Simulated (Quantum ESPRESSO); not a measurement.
Band-structure run of BaTiO₃ (part 1 of 3)

System: BaTiO₃ (5 atoms in the cell).
Method: Kohn-Sham DFT of a periodic cell, r2SCAN, SG15 PBE 1.2, no spin polarisation (Quantum ESPRESSO 7.5).

The structure derives from an entry of the Crystallography Open Database.

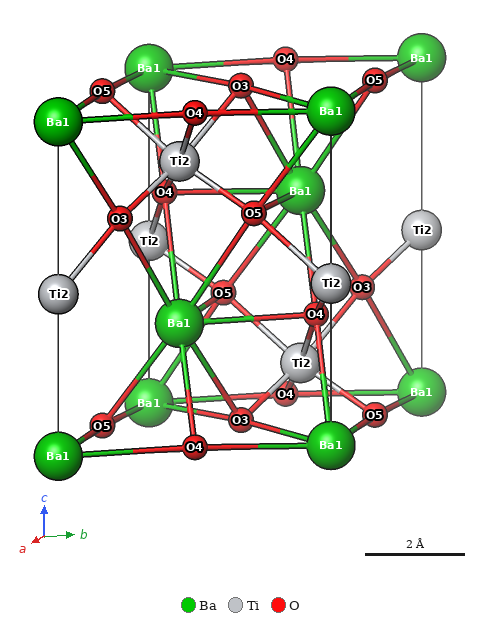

The structure (ball-and-stick view of the cell 3 times as large as that of the calculation, set on its symmetry axes, seen slightly off an axis; atoms are numbered from 1 in the order of the input). An atom can appear more than once, as a periodic image.

## Input
```
&CONTROL
  calculation = 'scf'
  prefix = 'pwscf'
  outdir = './tmp'
  pseudo_dir = './pseudo'
  tprnfor = .true.
  tstress = .true.
  disk_io = 'low'
/
&SYSTEM
  ibrav = 0
  celldm(1) = 8
  nat = 5
  ntyp = 3
  ecutwfc = 88
  nbnd = 28
  input_dft = 'r2scan'
  occupations = 'smearing'
  smearing = 'fd'
  degauss = 0.00367493
  nosym = .true.
/
&ELECTRONS
  conv_thr = 1d-08
  electron_maxstep = 120
  mixing_beta = 0.5
/
ATOMIC_SPECIES
Ba   137.3270 Ba_ONCV_PBE-1.2.upf
Ti    47.8670 Ti_ONCV_PBE-1.2.upf
O     15.9990 O_ONCV_PBE-1.2.upf
CELL_PARAMETERS alat
  0.6678685679735   0.3855940974892   0.5476410939078
 -0.6678685679735   0.3855940974892   0.5476410939078
  0.0000000000000  -0.7711881950020   0.5476410939078
ATOMIC_POSITIONS crystal
Ba     0.0000000000    0.0000000000    0.0000000000
Ti     0.4845000000    0.4845000000    0.4845000000
O      0.5086000000    0.0175000000    0.5086000000
O      0.0175000000    0.5086000000    0.5086000000
O      0.5086000000    0.5086000000    0.0175000000
K_POINTS automatic
5 5 5 0 0 0
```

## File bands.in
```
&CONTROL
  calculation = 'bands'
  prefix = 'pwscf'
  outdir = './tmp'
  pseudo_dir = './pseudo'
  disk_io = 'low'
  verbosity = 'high'
/
&SYSTEM
  ibrav = 0
  celldm(1) = 8
  nat = 5
  ntyp = 3
  ecutwfc = 88
  nbnd = 28
  input_dft = 'r2scan'
  occupations = 'smearing'
  smearing = 'fd'
  degauss = 0.00367493
  nosym = .true.
/
&ELECTRONS
  conv_thr = 1d-08
  electron_maxstep = 120
  mixing_beta = 0.5
  diago_full_acc = .true.
  startingwfc = 'random'
/
ATOMIC_SPECIES
Ba   137.3270 Ba_ONCV_PBE-1.2.upf
Ti    47.8670 Ti_ONCV_PBE-1.2.upf
O     15.9990 O_ONCV_PBE-1.2.upf
CELL_PARAMETERS alat
  0.6678685679735   0.3855940974892   0.5476410939078
 -0.6678685679735   0.3855940974892   0.5476410939078
  0.0000000000000  -0.7711881950020   0.5476410939078
ATOMIC_POSITIONS crystal
Ba     0.0000000000    0.0000000000    0.0000000000
Ti     0.4845000000    0.4845000000    0.4845000000
O      0.5086000000    0.0175000000    0.5086000000
O      0.0175000000    0.5086000000    0.5086000000
O      0.5086000000    0.5086000000    0.0175000000
K_POINTS crystal
60
 0.0000000000  0.0000000000  0.0000000000 1
 0.0714285714  0.0000000000  0.0000000000 1
 0.1428571429  0.0000000000  0.0000000000 1
 0.2142857143  0.0000000000  0.0000000000 1
 0.2857142857  0.0000000000  0.0000000000 1
 0.3571428571  0.0000000000  0.0000000000 1
 0.4285714286  0.0000000000  0.0000000000 1
 0.5000000000  0.0000000000  0.0000000000 1
 0.5000000000  0.0497171212 -0.0497171212 1
 0.5000000000  0.0994342425 -0.0994342425 1
 0.5000000000  0.1491513637 -0.1491513637 1
 0.5000000000  0.1988684849 -0.1988684849 1
 0.5000000000  0.2485856061 -0.2485856061 1
 0.5000000000  0.2983027274 -0.2983027274 1
 0.5000000000  0.3480198486 -0.3480198486 1
 0.5000000000  0.3977369698 -0.3977369698 1
 0.5000000000  0.4474540911 -0.4474540911 1
 0.5000000000  0.4971712123 -0.4971712123 1
 0.5028287877  0.5000000000  0.4971712123 1
 0.5000000000  0.5000000000  0.5000000000 1
 0.4583333333  0.4583333333  0.4583333333 1
 0.4166666667  0.4166666667  0.4166666667 1
 0.3750000000  0.3750000000  0.3750000000 1
 0.3333333333  0.3333333333  0.3333333333 1
 0.2916666667  0.2916666667  0.2916666667 1
 0.2500000000  0.2500000000  0.2500000000 1
 0.2083333333  0.2083333333  0.2083333333 1
 0.1666666667  0.1666666667  0.1666666667 1
 0.1250000000  0.1250000000  0.1250000000 1
 0.0833333333  0.0833333333  0.0833333333 1
 0.0416666667  0.0416666667  0.0416666667 1
 0.0000000000  0.0000000000  0.0000000000 1
 0.0498585606  0.0000000000 -0.0498585606 1
 0.0997171212  0.0000000000 -0.0997171212 1
 0.1495756818  0.0000000000 -0.1495756818 1
 0.1994342425  0.0000000000 -0.1994342425 1
 0.2492928031  0.0000000000 -0.2492928031 1
 0.2991513637  0.0000000000 -0.2991513637 1
 0.3490099243  0.0000000000 -0.3490099243 1
 0.3988684849  0.0000000000 -0.3988684849 1
 0.4487270455  0.0000000000 -0.4487270455 1
 0.4985856061  0.0000000000 -0.4985856061 1
 0.5014143939  0.4985856061  0.0000000000 1
 0.5000000000  0.5000000000  0.0000000000 1
 0.5002357323  0.5002357323  0.0828618687 1
 0.5004714646  0.5004714646  0.1657237374 1
 0.5007071969  0.5007071969  0.2485856061 1
 0.5009429292  0.5009429292  0.3314474749 1
 0.5011786615  0.5011786615  0.4143093436 1
 0.5014143939  0.5014143939  0.4971712123 1
 0.5000000000  0.5000000000  0.5000000000 1
 0.5000000000  0.0000000000  0.0000000000 1
 0.5003535985  0.0623232008  0.0623232008 1
 0.5007071969  0.1246464015  0.1246464015 1
 0.5010607954  0.1869696023  0.1869696023 1
 0.5014143939  0.2492928031  0.2492928031 1
 0.5017679923  0.3116160038  0.3116160038 1
 0.5021215908  0.3739392046  0.3739392046 1
 0.5024751893  0.4362624054  0.4362624054 1
 0.5028287877  0.4985856061  0.4985856061 1
```

Launch command:
```bash
OMP_NUM_THREADS=1 mpirun -n 2 pw.x -nk 2 -in pw.in > pw.out
OMP_NUM_THREADS=1 mpirun -n 2 pw.x -nk 2 -in bands.in > bands.out
```

## Log
```
This program is part of the open-source Quantum ESPRESSO suite
     for quantum simulation of materials; please cite
         "P. Giannozzi et al., J. Phys.:Condens. Matter 21 395502 (2009);
         "P. Giannozzi et al., J. Phys.:Condens. Matter 29 465901 (2017);
         "P. Giannozzi et al., J. Chem. Phys. 152 154105 (2020);
          URL
     in publications or presentations arising from this work. More details at

     IMPORTANT: XC functional enforced from input :
     Exchange-correlation= R2SCAN
                           (   0   0   0   0   0 497 498)
     Any further DFT definition will be discarded
     Please, verify this is what you really want

     K-points division:     npool     =       2
     Subspace diagonalization in iterative solution of the eigenvalue problem:
     a serial algorithm will be used

     G-vector sticks info
     --------------------
     sticks:   dense  smooth     PW     G-vecs:    dense   smooth      PW
     Sum        1605    1605    437                48393    48393    7129

     Using Slab Decomposition

     bravais-lattice index     =            0
     lattice parameter (alat)  =       8.0000  a.u.
     unit-cell volume          =     433.2501 (a.u.)^3
     number of atoms/cell      =            5
     number of atomic types    =            3
     number of electrons       =        40.00
     number of Kohn-Sham states=           28
     kinetic-energy cutoff     =      88.0000  Ry
     charge density cutoff     =     352.0000  Ry
     scf convergence threshold =      1.0E-08
     mixing beta               =       0.5000
     number of iterations used =            8  plain     mixing
     Exchange-correlation= R2SCAN
                           (   0   0   0   0   0 497 498)

     celldm(1)=   8.000000  celldm(2)=   0.000000  celldm(3)=   0.000000
     celldm(4)=   0.000000  celldm(5)=   0.000000  celldm(6)=   0.000000

     crystal axes: (cart. coord. in units of alat)
               a(1) = (   0.667869   0.385594   0.547641 )
               a(2) = (  -0.667869   0.385594   0.547641 )
               a(3) = (   0.000000  -0.771188   0.547641 )

     reciprocal axes: (cart. coord. in units 2 pi/alat)
               b(1) = (  0.748650  0.432233  0.608671 )
               b(2) = ( -0.748650  0.432233  0.608671 )
               b(3) = (  0.000000 -0.864467  0.608671 )

     PseudoPot. # 1 for Ba read from file:
     Ba_ONCV_PBE-1.2.upf
     Pseudo is Norm-conserving, Zval = 10.0
     Generated using ONCVPSP code by D. R. Hamann
     Using radial grid of  602 points,  8 beta functions with:
                l(1) =   0
                l(2) =   0
                l(3) =   1
                l(4) =   1
                l(5) =   2
                l(6) =   2
                l(7) =   3
                l(8) =   3

     PseudoPot. # 2 for Ti read from file:
     Ti_ONCV_PBE-1.2.upf
     Pseudo is Norm-conserving, Zval = 12.0
     Generated using ONCVPSP code by D. R. Hamann
     Using radial grid of  602 points,  6 beta functions with:
                l(1) =   0
                l(2) =   0
                l(3) =   1
                l(4) =   1
                l(5) =   2
                l(6) =   2

     PseudoPot. # 3 for O  read from file:
     O_ONCV_PBE-1.2.upf
     Pseudo is Norm-conserving, Zval =  6.0
     Generated using ONCVPSP code by D. R. Hamann
     Using radial grid of  602 points,  4 beta functions with:
                l(1) =   0
                l(2) =   0
                l(3) =   1
                l(4) =   1

     atomic species   valence    mass     pseudopotential
     Ba               10.00   137.32700     Ba( 1.00)
     Ti               12.00    47.86700     Ti( 1.00)
     O                 6.00    15.99900     O ( 1.00)

     No symmetry found

   Cartesian axes

     site n.     atom                  positions (alat units)
         1        Ba     tau(   1) = (   0.0000000   0.0000000   0.0000000  )
         2        Ti     tau(   2) = (  -0.0000000  -0.0000000   0.7959963  )
         3        O      tau(   3) = (   0.3279903  -0.1893653   0.5666442  )
         4        O      tau(   4) = (  -0.3279903  -0.1893653   0.5666442  )
         5        O      tau(   5) = (   0.0000000   0.3787305   0.5666442  )

     number of k points=    63  Fermi-Dirac smearing, width (Ry)=  0.0037
                       cart. coord. in units 2pi/alat
        k(    1) = (   0.0000000   0.0000000   0.0000000), wk =   0.0160000
        k(    2) = (   0.0000000  -0.1728934   0.1217342), wk =   0.0320000
        k(    3) = (   0.0000000  -0.3457868   0.2434685), wk =   0.0320000
        k(    4) = (  -0.1497301   0.0864467   0.1217342), wk =   0.0320000
        k(    5) = (  -0.1497301  -0.0864467   0.2434685), wk =   0.0320000
        k(    6) = (  -0.1497301  -0.2593401   0.3652027), wk =   0.0320000
        k(    7) = (  -0.1497301   0.4322334  -0.1217342), wk =   0.0320000
        k(    8) = (  -0.1497301   0.2593401   0.0000000), wk =   0.0320000
        k(    9) = (  -0.2994601   0.1728934   0.2434685), wk =   0.0320000
        k(   10) = (  -0.2994601  -0.0000000   0.3652027), wk =   0.0320000
        k(   11) = (  -0.2994601  -0.1728934   0.4869369), wk =   0.0320000
        k(   12) = (  -0.2994601   0.5186801   0.0000000), wk =   0.0320000
        k(   13) = (  -0.2994601   0.3457868   0.1217342), wk =   0.0320000
        k(   14) = (   0.1497301   0.0864467   0.1217342), wk =   0.0320000
        k(   15) = (   0.1497301  -0.0864467   0.2434685), wk =   0.0320000
        k(   16) = (   0.1497301  -0.2593401   0.3652027), wk =   0.0320000
        k(   17) = (   0.1497301   0.4322334  -0.1217342), wk =   0.0320000
        k(   18) = (   0.1497301   0.2593401   0.0000000), wk =   0.0320000
        k(   19) = (   0.0000000   0.1728934   0.2434685), wk =   0.0320000
        k(   20) = (   0.0000000  -0.0000000   0.3652027), wk =   0.0320000
        k(   21) = (   0.0000000  -0.1728934   0.4869369), wk =   0.0320000
        k(   22) = (   0.0000000   0.5186801   0.0000000), wk =   0.0320000
        k(   23) = (   0.0000000   0.3457868   0.1217342), wk =   0.0320000
        k(   24) = (  -0.1497301   0.2593401   0.3652027), wk =   0.0320000
        k(   25) = (  -0.1497301   0.0864467   0.4869369), wk =   0.0320000
        k(   26) = (  -0.1497301  -0.0864467   0.6086711), wk =   0.0320000
        k(   27) = (  -0.1497301   0.6051268   0.1217342), wk =   0.0320000
        k(   28) = (  -0.1497301   0.4322334   0.2434685), wk =   0.0320000
        k(   29) = (   0.4491902  -0.0864467  -0.1217342), wk =   0.0320000
        k(   30) = (   0.4491902  -0.2593401  -0.0000000), wk =   0.0320000
        k(   31) = (   0.4491902  -0.4322334   0.1217342), wk =   0.0320000
        k(   32) = (   0.4491902   0.2593401  -0.3652027), wk =   0.0320000
        k(   33) = (   0.4491902   0.0864467  -0.2434685), wk =   0.0320000
        k(   34) = (   0.2994601   0.0000000   0.0000000), wk =   0.0320000
        k(   35) = (   0.2994601  -0.1728934   0.1217342), wk =   0.0320000
        k(   36) = (   0.2994601  -0.3457868   0.2434685), wk =   0.0320000
        k(   37) = (   0.2994601   0.3457868  -0.2434685), wk =   0.0320000
        k(   38) = (   0.2994601   0.1728934  -0.1217342), wk =   0.0320000
        k(   39) = (   0.2994601   0.1728934   0.2434685), wk =   0.0320000
        k(   40) = (   0.2994601  -0.0000000   0.3652027), wk =   0.0320000
        k(   41) = (   0.2994601  -0.1728934   0.4869369), wk =   0.0320000
        k(   42) = (   0.2994601   0.5186801   0.0000000), wk =   0.0320000
        k(   43) = (   0.2994601   0.3457868   0.1217342), wk =   0.0320000
        k(   44) = (   0.1497301   0.2593401   0.3652027), wk =   0.0320000
        k(   45) = (   0.1497301   0.0864467   0.4869369), wk =   0.0320000
        k(   46) = (   0.1497301  -0.0864467   0.6086711), wk =   0.0320000
        k(   47) = (   0.1497301   0.6051268   0.1217342), wk =   0.0320000
        k(   48) = (   0.1497301   0.4322334   0.2434685), wk =   0.0320000
        k(   49) = (   0.0000000   0.3457868   0.4869369), wk =   0.0320000
        k(   50) = (   0.0000000   0.1728934   0.6086711), wk =   0.0320000
        k(   51) = (   0.0000000  -0.0000000   0.7304054), wk =   0.0320000
        k(   52) = (   0.0000000   0.6915735   0.2434685), wk =   0.0320000
        k(   53) = (   0.0000000   0.5186801   0.3652027), wk =   0.0320000
        k(   54) = (   0.5989202   0.0000000  -0.0000000), wk =   0.0320000
        k(   55) = (   0.5989202  -0.1728934   0.1217342), wk =   0.0320000
        k(   56) = (   0.5989202  -0.3457868   0.2434685), wk =   0.0320000
        k(   57) = (   0.5989202   0.3457868  -0.2434685), wk =   0.0320000
        k(   58) = (   0.5989202   0.1728934  -0.1217342), wk =   0.0320000
        k(   59) = (   0.4491902   0.0864467   0.1217342), wk =   0.0320000
        k(   60) = (   0.4491902  -0.0864467   0.2434685), wk =   0.0320000
        k(   61) = (   0.4491902  -0.2593401   0.3652027), wk =   0.0320000
        k(   62) = (   0.4491902   0.4322334  -0.1217342), wk =   0.0320000
        k(   63) = (   0.4491902   0.2593401   0.0000000), wk =   0.0320000

     Dense  grid:    48393 G-vectors     FFT dimensions: (  45,  45,  45)

     WARNING: libxc functional with ID  497 depends
      on external parameters: check the user_guide of
      QE if you need to modify them or to check their
      default values.

     WARNING: libxc functional with ID  498 depends
      on external parameters: check the user_guide of
      QE if you need to modify them or to check their
      default values.

     Initial potential from superposition of free atoms

     starting charge      39.4956, renormalised to      40.0000
     Starting wfcs are random

     Self-consistent Calculation

     iteration #  1     ecut=    88.00 Ry     beta= 0.50
     Davidson diagonalization with overlap
     ethr =  1.00E-02,  avg # of iterations = 11.9

     total energy              =    -262.94770051 Ry
     estimated scf accuracy    <      58.53542738 Ry

     iteration #  2     ecut=    88.00 Ry     beta= 0.50
     Davidson diagonalization with overlap
     ethr =  1.00E-02,  avg # of iterations =  2.6

     total energy              =    -262.97243572 Ry
     estimated scf accuracy    <       8.15035394 Ry
```

The r2SCAN band structure behind this (5 atoms in its input) took 12 min on 2 MPI ranks of Arm Neoverse V1. The host was shared with other jobs.
